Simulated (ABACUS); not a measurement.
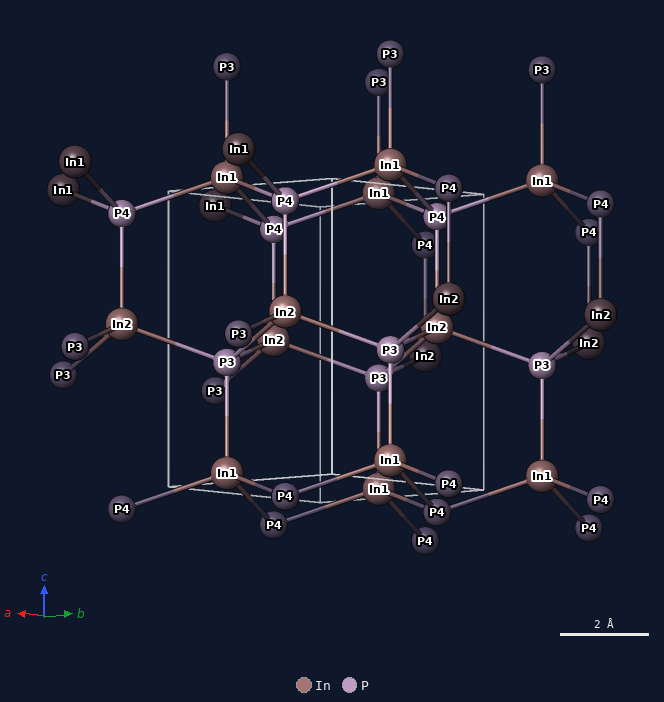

**Figure 1.** The input geometry (ball-and-stick view of the cell of the calculation, repeated 2 × 2 × 1, seen at an oblique angle; neighbours outside the cell are drawn fainter; atoms are numbered from 1 in the order of the input). Near neighbours in the crystal (not all of them lie inside the picture): In has 4 P at 2.55 to 2.56 Å; P has 4 In at 2.55 to 2.56 Å.

Band-structure run, with input and output: InP (part 1 of 2)

InP (P6₃mc, 4 atoms in the cell), computed with Kohn-Sham DFT of a periodic cell, PBE, PseudoDojo NC SR 0.4.1 PBE standard, no spin polarisation (ABACUS 3.10.1).

The structure derives from a Materials Project entry. It belongs to a series of runs on one base structure; here: bands on the converged density.

### Output
```
ABACUS v3.10.1

               Atomic-orbital Based Ab-initio Computation at UStc

 ------------------------------------------------------------------------------------

 READING GENERAL INFORMATION
                           global_out_dir = OUT.InP/
                           global_in_card = INPUT
                               pseudo_dir = ./
                              orbital_dir =
                                    DSIZE = 4
                                    GSIZE = 1

 READING UNITCELL INFORMATION
                                    ntype = 2
                  lattice constant (Bohr) = 1.88973
              lattice constant (Angstrom) = 1

 READING ATOM TYPE 1
                               atom label = In
                      L=0, number of zeta = 1
                      L=1, number of zeta = 1
                      L=2, number of zeta = 1
             number of atom for this type = 2

 READING ATOM TYPE 2
                               atom label = P
                      L=0, number of zeta = 1
                      L=1, number of zeta = 1
                      L=2, number of zeta = 1
             number of atom for this type = 2

                        TOTAL ATOM NUMBER = 4
DIRECT COORDINATES
    atom                   x                   y                   z     mag                  vx                  vy                  vz
taud_In1            0.3333333333        0.6666666667        0.0001962500  0.0000        0.0000000000        0.0000000000        0.0000000000
taud_In2            0.6666666667        0.3333333333        0.5001962500  0.0000        0.0000000000        0.0000000000        0.0000000000
taud_P1            0.3333333333        0.6666666667        0.3748047500  0.0000        0.0000000000        0.0000000000        0.0000000000
taud_P2            0.6666666667        0.3333333333        0.8748047500  0.0000        0.0000000000        0.0000000000        0.0000000000

                          Volume (Bohr^3) = 694.482
                             Volume (A^3) = 102.912

 Lattice vectors: (Cartesian coordinate: in unit of a_0)
             +4.16811                  +0                  +0
             -2.08406            +3.60969                  +0
                   +0                  +0            +6.83999
 Reciprocal vectors: (Cartesian coordinate: in unit of 2 pi/a_0)
            +0.239917           +0.138516                  -0
                   -0           +0.277032                  -0
                   +0                  -0           +0.146199
 The esolver type has been set to : ksdft_pw

                PAO radial cut off (Bohr) = 10

 Read in pseudopotential file is In.upf
                     pseudopotential type = NC
          exchange-correlation functional = PBE
                 nonlocal core correction = 1
                        valence electrons = 13
                                     lmax = 2
                           number of zeta = 3
                     number of projectors = 6
                           L of projector = 0
                           L of projector = 0
                           L of projector = 1
                           L of projector = 1
                           L of projector = 2
                           L of projector = 2
                PAO radial cut off (Bohr) = 10

 Read in pseudopotential file is P.upf
                     pseudopotential type = NC
          exchange-correlation functional = PBE
                 nonlocal core correction = 1
                        valence electrons = 5
                                     lmax = 2
                           number of zeta = 2
                     number of projectors = 6
                           L of projector = 0
                           L of projector = 0
                           L of projector = 1
                           L of projector = 1
                           L of projector = 2
                           L of projector = 2
     initial pseudo atomic orbital number = 26

 SETUP THE ELECTRONS NUMBER
            electron number of element In = 13
      total electron number of element In = 26
             electron number of element P = 5
       total electron number of element P = 10
            AUTOSET number of electrons:  = 36
                           occupied bands = 18
                                   NBANDS = 28
                                   NLOCAL = 36

%%%%%%%%%%%%%%%%%%%%%%%%%%%%%%%%%%%%%%%%%%%%%%%%%%%%%%%%%%%%%%%%%%%%%%%%%%%%%%%%%%%%%%%%%%%%%%%%%%%%%%%%%%
 Warning: the number of valence electrons in pseudopotential > 3 for In: [Kr] 4d10 5s2 5p1
 Pseudopotentials with additional electrons can yield (more) accurate outcomes, but may be less efficient.
 If you're confident that your chosen pseudopotential is appropriate, you can safely ignore this warning.
%%%%%%%%%%%%%%%%%%%%%%%%%%%%%%%%%%%%%%%%%%%%%%%%%%%%%%%%%%%%%%%%%%%%%%%%%%%%%%%%%%%%%%%%%%%%%%%%%%%%%%%%%%

 SETUP THE PLANE WAVE BASIS
 energy cutoff for charge/potential (unit:Ry) = 284
            fft grid for charge/potential = [ 45, 45, 72 ]
                        fft grid division = [ 1, 1, 1 ]
        big fft grid for charge/potential = [ 45, 45, 72 ]
                                     nbxx = 145800
                                     nrxx = 145800

 SETUP PLANE WAVES FOR CHARGE/POTENTIAL
                    number of plane waves = 56157
                         number of sticks = 1213

 PARALLEL PW FOR CHARGE/POTENTIAL
     PROC   COLUMNS(POT)             PW
        1           1213          56157
 --------------- sum -------------------
        1           1213          56157
                            number of |g| = 2560
                                  max |g| = 25.6871
                                  min |g| = 0

----------- Double Check Mixing Parameters Begin ------------
mixing_type: broyden
mixing_beta: 0.7
mixing_gg0: 1
mixing_gg0_min: 0.1
mixing_ndim: 8
----------- Double Check Mixing Parameters End ------------

 SETUP K-POINTS
                                    nspin = 1
                                   nkstot = 93
K-POINTS DIRECT COORDINATES
 KPOINTS    DIRECT_X    DIRECT_Y    DIRECT_Z  WEIGHT
       1  0.00000000  0.00000000  0.00000000  1.0000
       2  0.05000000  0.00000000  0.00000000  1.0000
       3  0.10000000  0.00000000  0.00000000  1.0000
       4  0.15000000  0.00000000  0.00000000  1.0000
       5  0.20000000  0.00000000  0.00000000  1.0000
       6  0.25000000  0.00000000  0.00000000  1.0000
       7  0.30000000  0.00000000  0.00000000  1.0000
       8  0.35000000  0.00000000  0.00000000  1.0000
       9  0.40000000  0.00000000  0.00000000  1.0000
      10  0.45000000  0.00000000  0.00000000  1.0000
      11  0.50000000  0.00000000  0.00000000  1.0000
      12  0.48333333  0.03333333  0.00000000  1.0000
      13  0.46666667  0.06666667  0.00000000  1.0000
      14  0.45000000  0.10000000  0.00000000  1.0000
      15  0.43333333  0.13333333  0.00000000  1.0000
      16  0.41666666  0.16666666  0.00000000  1.0000
      17  0.40000000  0.20000000  0.00000000  1.0000
      18  0.38333333  0.23333333  0.00000000  1.0000
      19  0.36666666  0.26666666  0.00000000  1.0000
      20  0.35000000  0.30000000  0.00000000  1.0000
      21  0.33333333  0.33333333  0.00000000  1.0000
      22  0.30000000  0.30000000  0.00000000  1.0000
      23  0.26666666  0.26666666  0.00000000  1.0000
      24  0.23333333  0.23333333  0.00000000  1.0000
      25  0.20000000  0.20000000  0.00000000  1.0000
      26  0.16666666  0.16666666  0.00000000  1.0000
      27  0.13333333  0.13333333  0.00000000  1.0000
      28  0.10000000  0.10000000  0.00000000  1.0000
      29  0.06666667  0.06666667  0.00000000  1.0000
      30  0.03333333  0.03333333  0.00000000  1.0000
[... 63 further k points ...]

           k-point number in this process = 24
       minimum distributed K point number = 23

[... K-POINTS CARTESIAN COORDINATES: 24 rows ...]

[... K-POINTS DIRECT COORDINATES: 24 rows ...]

 SETUP PLANE WAVES FOR WAVE FUNCTIONS
     energy cutoff for wavefunc (unit:Ry) = 71
              fft grid for wave functions = [ 45, 45, 72 ]
                    number of plane waves = 8449
                         number of sticks = 349

 PARALLEL PW FOR WAVE FUNCTIONS
     PROC   COLUMNS(POT)             PW
        1            349           8449
 --------------- sum -------------------
        1            349           8449

 SETUP NONLOCAL PSEUDOPOTENTIALS IN PLANE WAVE BASIS
 In non-local projectors:
 projector 1 L=0
 projector 2 L=0
 projector 3 L=1
 projector 4 L=1
 projector 5 L=2
 projector 6 L=2
 P non-local projectors:
 projector 1 L=0
 projector 2 L=0
 projector 3 L=1
 projector 4 L=1
 projector 5 L=2
 projector 6 L=2
      TOTAL NUMBER OF NONLOCAL PROJECTORS = 72

 Init Non-Local PseudoPotential table :
 Init Non-Local-Pseudopotential done.

                                     npwx = 7079

 Make real space PAO into reciprocal space.
       max mesh points in Pseudopotential = 1001
     dq(describe PAO in reciprocal space) = 0.01
                                    max q = 1015

 number of pseudo atomic orbitals for In is 3
WARNING: norm of atomic wavefunction # 2 of atomic type In is 0.999992, renormalized
WARNING: norm of atomic wavefunction # 3 of atomic type In is 0.998067, renormalized

 number of pseudo atomic orbitals for P is 2
WARNING: norm of atomic wavefunction # 2 of atomic type P is 0.999977, renormalized

 -------------------------------------------
 NONSELF-CONSISTENT
 -------------------------------------------
                                 init_chg = file
 try to read charge from file
 Read in the charge density: OUT.InP//InP-CHARGE-DENSITY.restart

 PW ALGORITHM --------------- ION=   1  ELEC=   1--------------------------------

 k(1/93) Iter steps (avg)=16 threshold=1e-07
 k(2/93) Iter steps (avg)=16 threshold=1e-07
 k(3/93) Iter steps (avg)=14 threshold=1e-07
 k(4/93) Iter steps (avg)=13 threshold=1e-07
 k(5/93) Iter steps (avg)=13 threshold=1e-07
 k(6/93) Iter steps (avg)=15 threshold=1e-07
 k(7/93) Iter steps (avg)=19 threshold=1e-07
 k(8/93) Iter steps (avg)=21 threshold=1e-07
 k(9/93) Iter steps (avg)=19 threshold=1e-07
 k(10/93) Iter steps (avg)=21 threshold=1e-07
 k(11/93) Iter steps (avg)=22 threshold=1e-07
 k(12/93) Iter steps (avg)=24 threshold=1e-07
 k(13/93) Iter steps (avg)=27 threshold=1e-07
 k(14/93) Iter steps (avg)=19 threshold=1e-07
 k(15/93) Iter steps (avg)=19 threshold=1e-07
 k(16/93) Iter steps (avg)=17 threshold=1e-07
 k(17/93) Iter steps (avg)=17 threshold=1e-07
 k(18/93) Iter steps (avg)=19 threshold=1e-07
 k(19/93) Iter steps (avg)=19 threshold=1e-07
 k(20/93) Iter steps (avg)=22 threshold=1e-07
 k(21/93) Iter steps (avg)=19 threshold=1e-07
 k(22/93) Iter steps (avg)=18 threshold=1e-07
 k(23/93) Iter steps (avg)=16 threshold=1e-07
 k(24/93) Iter steps (avg)=17 threshold=1e-07
[... levels at 24 k points of this process ...]

 Density error is 0.00000000000
                          Error Threshold = 1.00000000000e-07
----------------------------------------------------------
     Energy           Rydberg                 eV
```

Hardware: the ABACUS run behind this (4 atoms in its input, one SCF iteration), on 4 MPI ranks of Intel Xeon Platinum 8259CL (Skylake/Cascade Lake). Launch command: `OMP_NUM_THREADS=1 mpirun -np 4 abacus > log`.
